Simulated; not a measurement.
## MoS$_{2}$: single-point calculation

System: MoS$_{2}$ (P1, 9 atoms in the cell).
Method: DFT PBEsol, scalar-relativistic, plane waves, PAW, no spin polarisation.

The structure derives from a Materials Project entry. It belongs to a series of runs on one base structure; here: band edges sought over the zone.

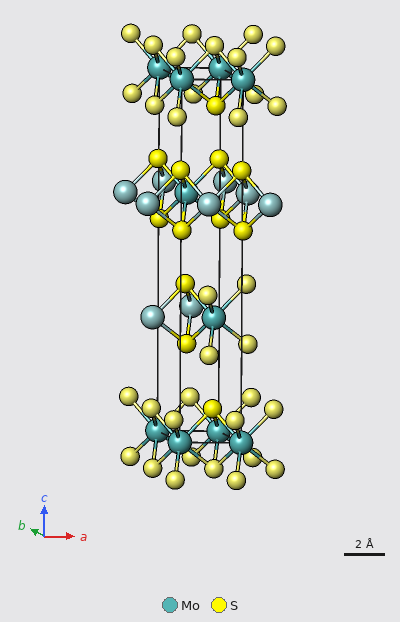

*The input geometry (ball-and-stick view of the cell of the calculation, seen slightly off an axis; neighbours outside the cell are drawn fainter).*

Near neighbours in the crystal (not all of them lie inside the picture): Mo has 6 S at 2.39 Å; S has 3 Mo at 2.39 Å.

## The input
```yaml
crystal:
  lattice:
    - [3.1430697402, 0.0, 0.0]
    - [-1.5715348701, 2.7219782409, 0.0]
    - [0.5656553539, 0.0, 18.8551784641]
  atoms:
    - { symbol: Mo, position: [8.43e-06, 2.90923e-05, 0.0002313267] }
    - { symbol: Mo, position: [0.6666750966, 0.3333624257, 0.33356466] }
    - { symbol: Mo, position: [0.3333417633, 0.666695759, 0.6668979933] }
    - { symbol: S, position: [0.3475828524, 0.6667265698, 0.2509248562] }
    - { symbol: S, position: [0.6524087176, 0.3332443378, 0.0828428171] }
    - { symbol: S, position: [0.0142495191, 5.99031e-05, 0.5842581895] }
    - { symbol: S, position: [0.3190753843, 0.6665776712, 0.4161761505] }
    - { symbol: S, position: [0.6809161858, 0.3333932365, 0.9175915229] }
    - { symbol: S, position: [-0.0142579491, -8.89955e-05, 0.7495094838] }
basis:
  ecutwfc: 420
kpoints:
  mp_grid: { grid: [12, 12, 2] }
  band_path: { path: [VBM, CBM], npoints: 2 }
hamiltonian:
  xc: pbesol
scf:
  occupations: { method: gaussian, width: 0.02 }
output:
  forces: true
  stress: true
  eigenvalues: true
checkpoint:
  read: start.run
  write: ck
  compress: false
  write_wavefunctions: false
  write_every: 100000
```

Launched with:
```bash
dft run input.yaml --threads 1 --pin off --max-ram 2560MiB --backend cpu --events-out ev --progress --plain --runs-dir out
```

## Output
```
Engine: dft, x86_64-unknown-linux-gnu
Pseudopotentials: kind: paw
Pseudopotential: Mo, paw, valence charge 14, recommended cutoff 420 eV (normal), Mo.paw
Pseudopotential: S, paw, valence charge 6, recommended cutoff 420 eV (normal), S.paw
Functional definition: PBEsol
  exchange = pbesol_x
  correlation = pbesol_c
Crystal: 9 atoms, lattice volume = 161.313 Å³
Basis set: ecut = 420 eV, 3117 PW (Γ), exchange–correlation on 48×48×256 points (8 copies of the dense FFT grid, shifted against one another)
Bands: 48, of which v1, the nominal top of the filled ones, is band 39 counted from 1 (38 counted from 0)
Symmetry: 3 space group operations
Space group: P1 (ITA 1), of the structure as read, at distance tolerance 5.4e-5 Å
k-points: 148 of 288 (time reversal used)
Non-local potential: Mo, projectors of the file, l = 0: 3, l = 1: 2, l = 2: 2, l = 3: 1
Non-local potential: S, projectors of the file, l = 0: 2, l = 1: 2, l = 2: 2
PAW form: soft (Blöchl's): semilocal exchange-correlation on the pseudo side does not see the compensation charge
PAW frozen core: Mo, regenerated for the run's functional, and the local potential with it (the file was generated under x = pbe(κ = 0.804, μ = 0.2195149727645171), c = pbe(β = 0.06672455060314922))
PAW frozen core: S, regenerated for the run's functional, and the local potential with it (the file was generated under x = pbe(κ = 0.804, μ = 0.2195149727645171), c = pbe(β = 0.06672455060314922))
PAW one-centre angular grid: Mo, 590 points (default); XC on 64 Gauss nodes
PAW one-centre angular grid: S, 110 points (default); XC on 64 Gauss nodes
Initial density: read from a saved state, or passed on in memory by an earlier SCF of this step, an earlier step, the calling program or the single point that the run made first
Initial wavefunctions: pseudopotential atomic-orbital guess
Functional: x = pbesol(κ = 0.804, μ = 0.12345679012345678), c = pbesol(β = 0.046)
iter 1 solved again at ethr=1.45e-7 eV; its pass at ethr=3.10e-3 eV (dr2=1.13e-4 eV) is discarded
SCF iter   1: F=—  HF=-20010.499407 eV  |F-HF|=—  |Δ(HF+E_count)|=         —  Δρ=3.33e-6  dr2=1.97e-8  ethr=1.45e-7  ⟨swp⟩=3.8  Hψ=50023  notcnv=0
eigensolver tolerance schedule: the retry pair's looser diagonalisation over-reported the residual by 5735.19 of it (diagonalisation noise at 0.37 of the residual, at the tolerance the schedule requests for it); recorded, not acted on — ethr = c·dr2/N_el stays at c = 1.0e-1
preconditioner: auto → Resta (q_TF=auto, 2.417 Å⁻¹)  ε∞=8.5  [insulator: Δε(μ)=1.004 eV  Ē_g=7.853 eV  σ=0.020 eV  W_gap=1.00  n_scr=40 (ndim 8)  ℏωp=21.5 eV  f_vac=0.018  D(μ)=0.00/eV (n_scr^D=0)  ε∞_Penn≈8.5]
SCF iter   2: F=—  HF=-20010.499398 eV  |F-HF|=—  |Δ(HF+E_count)|=   9.49e-6  Δρ=1.91e-6  dr2=6.23e-9  ethr=2.52e-11  ⟨swp⟩=7.1  Hψ=29742  notcnv=0
SCF iter   3: F=-20010.499398 eV  HF=-20010.499398 eV  |F-HF|=6.15e-10  |Δ(HF+E_count)|=   4.07e-9  Δρ=6.65e-7  dr2=1.05e-9  ethr=7.99e-12  ⟨swp⟩=2.0  Hψ=21522  notcnv=0
SCF 1 converged in 3 iterations: F = -20010.499398 eV  dr2 = 1.05e-9
  greatest PAW one-centre occupation: 0.999 electrons in one spin orbital (limit 2), on the Mo atom at site 2 (counted from 0), in its partial waves of l = 0
NSCF: frozen V_eff on 112 k-points
NSCF: frozen V_eff on 112 k-points
NSCF: frozen V_eff on 112 k-points
NSCF: frozen V_eff on 112 k-points
NSCF: frozen V_eff on 105 k-points
NSCF: frozen V_eff on 40 k-points
NSCF: frozen V_eff on 54 k-points
NSCF: frozen V_eff on 54 k-points
NSCF: frozen V_eff on 40 k-points
NSCF: frozen V_eff on 40 k-points
NSCF: frozen V_eff on 32 k-points
NSCF: frozen V_eff on 38 k-points
NSCF: frozen V_eff on 30 k-points
NSCF: frozen V_eff on 24 k-points
NSCF: frozen V_eff on 6 k-points
NSCF: frozen V_eff on 3 k-points
SCF converged after 3 iterations
Free energy (F): -20010.499398 eV
Harris-Foulkes:  -20010.499398 eV  (|F-HF|=6.15e-10)
Internal energy: -20010.499398 eV  (E = F + TS)
E sigma→0 (E₀):  -20010.499398 eV
Fermi energy:    11.172827 eV
--- Per-component energies (eV) ---
  E_band       = -481.356923
  E_kinetic    = 1970.033581
  E_local      = -6182.660269  (includes V_loc(G=0)·N_el)
  E_nonlocal   = 604.337096
  E_hartree    = 2402.748749
  E_xc         = -1127.491084
  E_vxc        = -1214.334090  (∫ρ·V_xc dr)
  E_paw        = -12935.755490  (= ΣΔE_a)
  E_vpaw       = -464.231367  (= ΣTr[D̂ρ^β])
  E_aug_tail   = 0.000097  (compensation charges beyond the density's cutoff)
  E_ewald      = -4742.711672
  E_core_change = 0.999594  (= ΣΔE_core)
  E_smearing   = -0.000000  (= −TS)
  E_closure    = 0.000000  (closes the sum)
  Σ components = -20010.499398   (vs F -20010.499398, Δ=0.00e0)
--- Forces (eV/Å), atoms counted from 1 ---
  atom   1  Mo     0.00024164    -0.00252412    -0.00013496
  atom   2  Mo     0.00024164    -0.00252412    -0.00013496
  atom   3  Mo     0.00024164    -0.00252412    -0.00013496
  atom   4  S      0.00649007     0.00194825    -0.00021563
  atom   5  S     -0.00673173     0.00057587     0.00035145
  atom   6  S      0.00649007     0.00194825    -0.00021563
  atom   7  S     -0.00673173     0.00057587     0.00035145
  atom   8  S      0.00649007     0.00194825    -0.00021563
  atom   9  S     -0.00673173     0.00057587     0.00035145
  max |Σ_I F_I| component: 2.57e-6 eV/Å
--- Stress (GPa, compression-positive) ---
        0.015765      -0.068350      -0.356627
       -0.068350       0.017444       0.051547
       -0.356627       0.051547       0.084617
  P = ⅓ Tr σ = 0.0393 GPa (0.393 kbar)
--- Band table (eV; the first three rows and the last of 148) ---
  k-point 0: bands = ["-50.6493", "-50.6493", "-50.6493", "-24.8565", "-24.8565", "-24.8565", "-24.5921", "-24.5921", "-24.5921", "-24.5920", "-24.5920", "-24.5920", "-4.2885", "-4.1428", "-4.1428", "-2.9040", "-2.9040", "-2.6485", "3.8197", "4.4221", "4.4221", "7.4244", "7.4244", "7.4263", "7.4263", "7.4311", "7.4351", "7.6823", "7.6823", "8.5699", "8.5780", "8.5872", "8.5872", "8.5909", "8.5909", "9.3471", "9.5142", "10.5391", "10.5391", "12.8821", "12.9097", "12.9416", "12.9416", "12.9473", "12.9473", "13.1843", "13.1843", "13.1958"]
  k-point 1: bands = ["-50.6493", "-50.6493", "-50.6493", "-24.8566", "-24.8565", "-24.8565", "-24.5921", "-24.5921", "-24.5921", "-24.5920", "-24.5920", "-24.5920", "-4.2447", "-4.2447", "-4.0811", "-3.0004", "-2.7299", "-2.7299", "3.9992", "3.9992", "4.6914", "7.2660", "7.4215", "7.4252", "7.4295", "7.4295", "7.4316", "7.4316", "8.5394", "8.5394", "8.5782", "8.5782", "8.5818", "8.5818", "8.5903", "8.5978", "10.1287", "10.1287", "10.6711", "12.9006", "12.9006", "12.9202", "12.9202", "12.9527", "12.9818", "13.1400", "13.1805", "13.2260"]
  k-point 2: bands = ["-50.6463", "-50.6463", "-50.6463", "-24.8507", "-24.8507", "-24.8506", "-24.6217", "-24.6217", "-24.6217", "-24.5988", "-24.5988", "-24.5988", "-4.1786", "-4.0340", "-4.0338", "-2.8563", "-2.8559", "-2.6089", "3.9442", "4.5394", "4.5400", "7.1786", "7.1865", "7.1948", "7.4043", "7.4045", "7.5371", "7.5429", "7.5480", "8.1182", "8.4006", "8.4088", "8.4235", "8.7111", "8.7343", "9.5220", "9.5788", "10.4022", "10.4069", "12.7893", "12.7909", "12.8077", "12.8969", "12.9603", "13.0113", "13.0302", "13.0577", "13.0702"]
  k-point 147: bands = ["-50.6044", "-50.6044", "-50.6044", "-25.0218", "-25.0218", "-25.0218", "-24.7682", "-24.7682", "-24.7682", "-24.6911", "-24.6911", "-24.6911", "-2.1856", "-2.1564", "-2.1564", "-2.0324", "-2.0324", "-1.9987", "4.0399", "4.0950", "4.0950", "5.0482", "5.0482", "5.1227", "5.8029", "5.9194", "5.9194", "6.8190", "6.8598", "6.8598", "8.0389", "8.0389", "8.2593", "9.1192", "9.1192", "9.2283", "9.3389", "9.3956", "9.3956", "12.4384", "12.4384", "12.4655", "12.8831", "12.9701", "12.9701", "13.9095", "13.9095", "14.1462"]
```

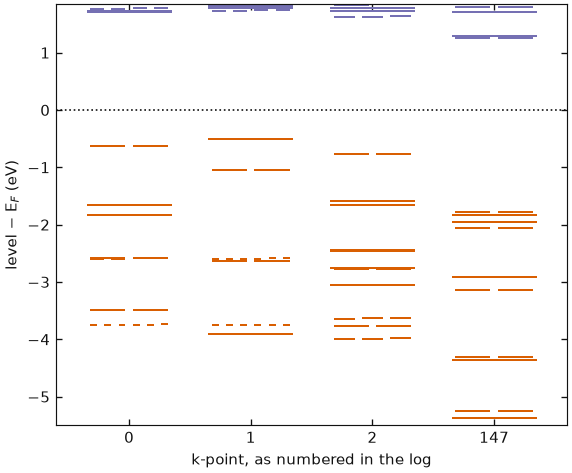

*Kohn–Sham levels near the Fermi level (dotted) at the few k-points that the log prints; levels within 0.02 eV of each other stand side by side.*

Among these points the highest filled and lowest empty levels are 1.77 eV apart; the gap on the full mesh, 1.00 eV, has an edge at a point that isn't printed.

## Key numbers

- outcome: converged
- space group (tolerance 0.01 Å): P1 (1)
- electrons treated: 78
- free energy: −20010.4994 eV
- Fermi energy: 11.173 eV
- gap on the k-point mesh: 1.00 eV
- gap on the band path: 0.99 eV
- pressure: 0.04 GPa
- largest force (length of the vector): 0.007 eV/Å
- hardware: 1 thread of Intel Xeon @ 2.90GHz (Ice Lake), 32 GiB of memory available, shared host
- wall time: 3.6 min
- peak memory: 1 GiB
